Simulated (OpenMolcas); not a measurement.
Run report: Eu³⁺, multiconfigurational calculation

Eu³⁺. Computed at this level: state-averaged SS-CASPT2, IPEA shift 0.15, real shift 0.4 hartree, closed shells 4d 5s 5p correlated, active space 6 electrons in the shell 4f, basis ANO-RCC-VDZ, DKH4 scalar Hamiltonian, spin-orbit coupling by RASSI with atomic mean-field integrals (OpenMolcas).

**Key numbers**

- outcome: converged
- lowest level: 4f⁶ ⁷F₀
- first excited level: 4f⁶ ⁷F₁, 408 cm⁻¹
- energy of the lowest spin-free term: −10838.98456 hartree
- energy of the lowest spin-orbit level: −10839.00330 hartree
- CASPT2 correlation energy: −0.4375 hartree
- largest spread among components of a term: 158.4 cm⁻¹
- lowest reference weight: 0.927
- hardware: 1 thread of Arm Neoverse N1, 24 GiB of memory available, shared host
- wall time: 49 s

**Remarks**

The components of ⁵I, which symmetry makes degenerate, are split by 158 cm⁻¹ in CASPT2, and those of 6 more by over 50 cm⁻¹. This is an artefact; the levels of such states rest on averages and are uncertain by about as much. To bear in mind: small basis contracted for the neutral atom, rough for a high charge; only configurations of the active space are included; spin-free states above about 46,000 cm⁻¹ are left out of the spin-orbit step.

**The input**
```
&GATEWAY
Coord
1

Eu 0.0 0.0 0.0
Basis=ANO-RCC-VDZ
Group=XYZ
NoMove
AngMom=0.0 0.0 0.0
AMFI
&SEWARD
Relativistic=R04O02
&RASSCF
FileOrb=start.orb
Symmetry=1
Spin=7
nActEl=6 0 0
Inactive=15 12
Ras2=0 7
CIRoot=7 7 1
SDav=7
CIMx=300
Iter=120 100
PrWF=0.3
OrbListing=Nothing
MaxOrb=0
Atom
>>> COPY $Project.JobIph JOB001
&RASSCF
FileOrb=start.orb
Symmetry=1
Spin=5
nActEl=6 0 0
Inactive=15 12
Ras2=0 7
CIRoot=132 132 1
SDav=140
CIMx=300
Iter=120 100
PrWF=0.3
OrbListing=Nothing
MaxOrb=0
Atom
CIOnly
>>> COPY $Project.JobIph JOB002
&RASSCF
FileOrb=start.orb
Symmetry=1
Spin=3
nActEl=6 0 0
Inactive=15 12
Ras2=0 7
CIRoot=132 132 1
SDav=588
CIMx=300
Iter=120 100
PrWF=0.3
OrbListing=Nothing
MaxOrb=0
Atom
CIOnly
>>> COPY $Project.JobIph JOB003
&RASSCF
FileOrb=start.orb
Symmetry=1
Spin=1
nActEl=6 0 0
Inactive=15 12
Ras2=0 7
CIRoot=132 132 1
SDav=490
CIMx=300
Iter=120 100
PrWF=0.3
OrbListing=Nothing
MaxOrb=0
Atom
CIOnly
>>> COPY $Project.JobIph JOB004
&RASSI
NrOfJobIphs=3 7 77 3
1 2 3 4 5 6 7
1 2 3 4 5 6 7 8 9 10 11 12 13 14 15 16 17 18 19 20 21 22 23 24 25 26 27
28 29 30 31 32 33 34 35 36 37 38 39 40 41 42 43 44 45 46 47 48 49 50 51
52 53 54 55 56 57 58 59 60 61 62 63 64 65 66 67 68 69 70 71 72 73 74 75
76 77
1 2 3
IphNames
JOB001
JOB002
JOB003
EJob
SpinOrbit
DIPRint=1.0
SOCoupling=1000.0
Subsets=2
MEES
Property=10
'ANGMOM' 1 'ANGMOM' 2 'ANGMOM' 3 'MLTPL  1' 1 'MLTPL  1' 2 'MLTPL  1' 3
'AMFI' 1 'AMFI' 2 'AMFI' 3 'MLTPL  2' 6
SOProperty=3
'ANGMOM' 1 'ANGMOM' 2 'ANGMOM' 3
>>> COPY JOB001 $Project.JobIph
&CASPT2
Multistate=7 1 2 3 4 5 6 7
NoMult
Frozen=9 9
IPEA=0.15
Shift=0.4
MaxIter=60
WThr=0.0 0.3 0.05
PrWF=0.5
NoMix
>>> COPY JOB002 $Project.JobIph
&CASPT2
Multistate=77 1 2 3 4 5 6 7 8 9 10 11 12 13 14 15 16 17 18 19 20 21 22
23 24 25 26 27 28 29 30 31 32 33 34 35 36 37 38 39 40 41 42 43 44 45 46
47 48 49 50 51 52 53 54 55 56 57 58 59 60 61 62 63 64 65 66 67 68 69 70
71 72 73 74 75 76 77
NoMult
Frozen=9 9
IPEA=0.15
Shift=0.4
MaxIter=60
WThr=0.0 0.3 0.05
PrWF=0.5
NoMix
>>> COPY JOB003 $Project.JobIph
&CASPT2
Multistate=3 1 2 3
NoMult
Frozen=9 9
IPEA=0.15
Shift=0.4
MaxIter=60
WThr=0.0 0.3 0.05
PrWF=0.5
NoMix
```

The file start.orb holds starting orbitals from an earlier step. A driver script formed the levels outside the program, from RASSI's spin-orbit matrix and the CASPT2 energies (for multi-state variants, the effective Hamiltonian), averaged over the components of each term or state. The log and the time are those of the CASPT2 step.

Command:
```bash
OMP_NUM_THREADS=1 MOLCAS_MEM=2252 MOLCAS_PROJECT=a pymolcas a.inp > a.log  # once for each step of the input, in one work folder
```

**The program's output (extracts)**
```
--- CASPT2 ---
Orbital specifications:
      -----------------------

      Symmetry species                           1   2
                                                ag  au
      Frozen orbitals                            9   9
      Inactive orbitals                          6   3
      Active orbitals                            0   7
      Secondary orbitals                        12  13
      Deleted orbitals                           0   0
      Number of basis functions                 27  32
Type of calculation                        SS-CASPT2
      Fock operator                              state-specific
      IPEA shift                                 0.15
      Real shift                                 0.40
      Imaginary shift                            0.00
      The input orbitals will be transformed to quasi-canonical
Reference energy:      -10838.5471099227
      E2 (Non-variational):      -0.4076318217
      Shift correction:          -0.0298170970
      E2 (Variational):          -0.4374489186
      Total energy:          -10838.9845588413
      Residual norm:              0.0000002455
      Reference weight:           0.93063
      Contributions to the CASPT2 correlation energy
      Active & Virtual Only:         -0.0348604902
      One Inactive Excited:          -0.0844014463
      Two Inactive Excited:          -0.2883698852
Reference energy:      -10838.5471099227
      E2 (Non-variational):      -0.4076499962
      Shift correction:          -0.0298234803
      E2 (Variational):          -0.4374734765
      Total energy:          -10838.9845833992
      Residual norm:              0.0000002454
      Reference weight:           0.93061
      Contributions to the CASPT2 correlation energy
      Active & Virtual Only:         -0.0348653033
      One Inactive Excited:          -0.0844196696
      Two Inactive Excited:          -0.2883650233
::    CASPT2 Root  1     Total energy: -10838.98455884
::    CASPT2 Root  2     Total energy: -10838.98458340
::    CASPT2 Root  3     Total energy: -10838.98468370
::    CASPT2 Root  4     Total energy: -10838.98436167
::    CASPT2 Root  5     Total energy: -10838.98436603
::    CASPT2 Root  6     Total energy: -10838.98469419
::    CASPT2 Root  7     Total energy: -10838.98468684
--- CASPT2 ---
Orbital specifications:
      -----------------------

      Symmetry species                           1   2
                                                ag  au
      Frozen orbitals                            9   9
      Inactive orbitals                          6   3
      Active orbitals                            0   7
      Secondary orbitals                        12  13
      Deleted orbitals                           0   0
      Number of basis functions                 27  32
Type of calculation                        SS-CASPT2
      Fock operator                              state-specific
      IPEA shift                                 0.15
      Real shift                                 0.40
      Imaginary shift                            0.00
      The input orbitals will be transformed to quasi-canonical
Reference energy:      -10838.4365524346
      E2 (Non-variational):      -0.4202530758
      Shift correction:          -0.0310199249
      E2 (Variational):          -0.4512730006
      Total energy:          -10838.8878254352
      Residual norm:              0.0000003626
      Reference weight:           0.92803
      Contributions to the CASPT2 correlation energy
      Active & Virtual Only:         -0.0396355463
      One Inactive Excited:          -0.0829963639
      Two Inactive Excited:          -0.2976211656
Reference energy:      -10838.4365524346
      E2 (Non-variational):      -0.4203081379
      Shift correction:          -0.0310366068
      E2 (Variational):          -0.4513447447
      Total energy:          -10838.8878971793
      Residual norm:              0.0000003602
      Reference weight:           0.92800
      Contributions to the CASPT2 correlation energy
      Active & Virtual Only:         -0.0396437178
      One Inactive Excited:          -0.0830422138
      Two Inactive Excited:          -0.2976222063
::    CASPT2 Root  1     Total energy: -10838.88782544
::    CASPT2 Root  2     Total energy: -10838.88789718
::    CASPT2 Root  3     Total energy: -10838.88795587
::    CASPT2 Root  4     Total energy: -10838.88794265
::    CASPT2 Root  5     Total energy: -10838.88795725
::    CASPT2 Root  6     Total energy: -10838.85299228
::    CASPT2 Root  7     Total energy: -10838.85264739
::    CASPT2 Root  8     Total energy: -10838.85279898
::    CASPT2 Root  9     Total energy: -10838.85284060
::    CASPT2 Root 10     Total energy: -10838.85271779
::    CASPT2 Root 11     Total energy: -10838.85297589
::    CASPT2 Root 12     Total energy: -10838.85277591
::    CASPT2 Root 13     Total energy: -10838.85281729
::    CASPT2 Root 14     Total energy: -10838.85291983
::    CASPT2 Root 15     Total energy: -10838.85266420
::    CASPT2 Root 16     Total energy: -10838.85304375
::    CASPT2 Root 17     Total energy: -10838.85278969
::    CASPT2 Root 18     Total energy: -10838.85275261
::    CASPT2 Root 19     Total energy: -10838.85274193
::    CASPT2 Root 20     Total energy: -10838.85304955
::    CASPT2 Root 21     Total energy: -10838.85272635
::    CASPT2 Root 22     Total energy: -10838.85269081
::    CASPT2 Root 23     Total energy: -10838.86289783
::    CASPT2 Root 24     Total energy: -10838.86284953
::    CASPT2 Root 25     Total energy: -10838.86293464
::    CASPT2 Root 26     Total energy: -10838.86271194
::    CASPT2 Root 27     Total energy: -10838.86276493
::    CASPT2 Root 28     Total energy: -10838.86265830
::    CASPT2 Root 29     Total energy: -10838.86261203
::    CASPT2 Root 30     Total energy: -10838.86298191
--- CASPT2 ---
Orbital specifications:
      -----------------------

      Symmetry species                           1   2
                                                ag  au
      Frozen orbitals                            9   9
      Inactive orbitals                          6   3
      Active orbitals                            0   7
      Secondary orbitals                        12  13
      Deleted orbitals                           0   0
      Number of basis functions                 27  32
Type of calculation                        SS-CASPT2
      Fock operator                              state-specific
      IPEA shift                                 0.15
      Real shift                                 0.40
      Imaginary shift                            0.00
      The input orbitals will be transformed to quasi-canonical
Reference energy:      -10838.3431780137
      E2 (Non-variational):      -0.4298015948
      Shift correction:          -0.0317097255
      E2 (Variational):          -0.4615113203
      Total energy:          -10838.8046893340
      Residual norm:              0.0000003272
      Reference weight:           0.92655
      Contributions to the CASPT2 correlation energy
      Active & Virtual Only:         -0.0425618246
      One Inactive Excited:          -0.0824947889
      Two Inactive Excited:          -0.3047449813
Reference energy:      -10838.3431780137
      E2 (Non-variational):      -0.4298016114
      Shift correction:          -0.0317097262
      E2 (Variational):          -0.4615113376
      Total energy:          -10838.8046893513
      Residual norm:              0.0000003272
      Reference weight:           0.92655
      Contributions to the CASPT2 correlation energy
      Active & Virtual Only:         -0.0425618599
      One Inactive Excited:          -0.0824947702
      Two Inactive Excited:          -0.3047449813
::    CASPT2 Root  1     Total energy: -10838.80468933
::    CASPT2 Root  2     Total energy: -10838.80468935
::    CASPT2 Root  3     Total energy: -10838.80468933
```

**Spin-orbit levels, grouped by J and assigned**

| Configuration | Level | E (cm⁻¹) | LS purity (%) | Landé g |
| --- | --- | --- | --- | --- |
| 4f⁶ | ⁷F₀ | 0 | 93 | – |
| 4f⁶ | ⁷F₁ | 408 | 95 | 1.500 |
| 4f⁶ | ⁷F₂ | 1,127 | 96 | 1.500 |
| 4f⁶ | ⁷F₃ | 2,044 | 98 | 1.499 |
| 4f⁶ | ⁷F₄ | 3,083 | 98 | 1.498 |
| 4f⁶ | ⁷F₅ | 4,210 | 98 | 1.497 |
| 4f⁶ | ⁷F₆ | 5,430 | 97 | 1.496 |
| 4f⁶ | ⁵D₀ | 17,810 | 82 | – |
| 4f⁶ | ⁵D₁ | 19,400 | 87 | 1.496 |
| 4f⁶ | ⁵D₂ | 22,090 | 93 | 1.495 |
| 4f⁶ | ⁵D₃ | 25,410 | 96 | 1.495 |
| 4f⁶ | ⁵D₄ | 29,310 | 94 | 1.487 |
| 4f⁶ | ⁵G₃ | 29,990 | 93 | 0.888 |
| 4f⁶ | ⁵G₄ | 30,020 | 84 | 1.129 |
| 4f⁶ | ⁵G₂ | 30,160 | 100 | 0.332 |
| 4f⁶ | ⁵G₅ | 30,370 | 83 | 1.243 |
| 4f⁶ | ⁵L₆ | 31,300 | 86 | 0.793 |
| 4f⁶ | ⁵G₆ | 31,330 | 71 | 1.241 |
| 4f⁶ | ⁵L₇ | 31,840 | 98 | 0.913 |
| 4f⁶ | ⁵L₈ | 32,530 | 98 | 1.044 |
| 4f⁶ | ⁵L₉ | 33,390 | 99 | 1.135 |
| 4f⁶ | ⁵L₁₀ | 34,450 | 100 | 1.200 |
| 4f⁶ | ⁵H₃ | 35,830 | 93 | 0.529 |
| 4f⁶ | ⁵H₄ | 36,080 | 80 | 0.906 |
| 4f⁶ | ⁵H₅ | 36,330 | 71 | 1.097 |
| 4f⁶ | ⁵H₇ | 36,410 | 87 | 1.272 |
| 4f⁶ | ⁵H₆ | 36,550 | 69 | 1.210 |

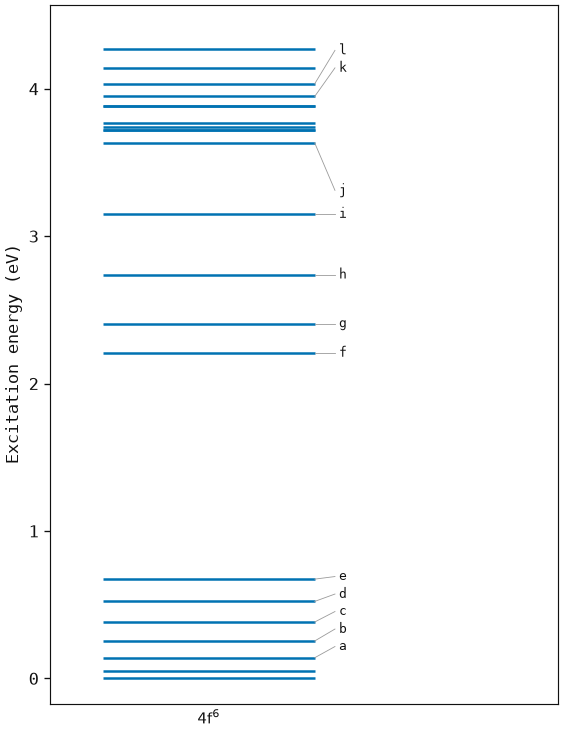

**Figure 1.** The lowest computed levels of Eu³⁺ (europium, Z = 63), 12 of them lettered. a: 4f⁶ ⁷F₂ at 0.140 eV; b: 4f⁶ ⁷F₃ at 0.253 eV; c: 4f⁶ ⁷F₄ at 0.382 eV; d: 4f⁶ ⁷F₅ at 0.522 eV; e: 4f⁶ ⁷F₆ at 0.673 eV; f: 4f⁶ ⁵D₀ at 2.21 eV; g: 4f⁶ ⁵D₁ at 2.41 eV; h: 4f⁶ ⁵D₂ at 2.74 eV; i: 4f⁶ ⁵D₃ at 3.15 eV; j: 4f⁶ ⁵D₄ at 3.63 eV; k: 4f⁶ ⁵L₇ at 3.95 eV; l: 4f⁶ ⁵L₈ at 4.03 eV.
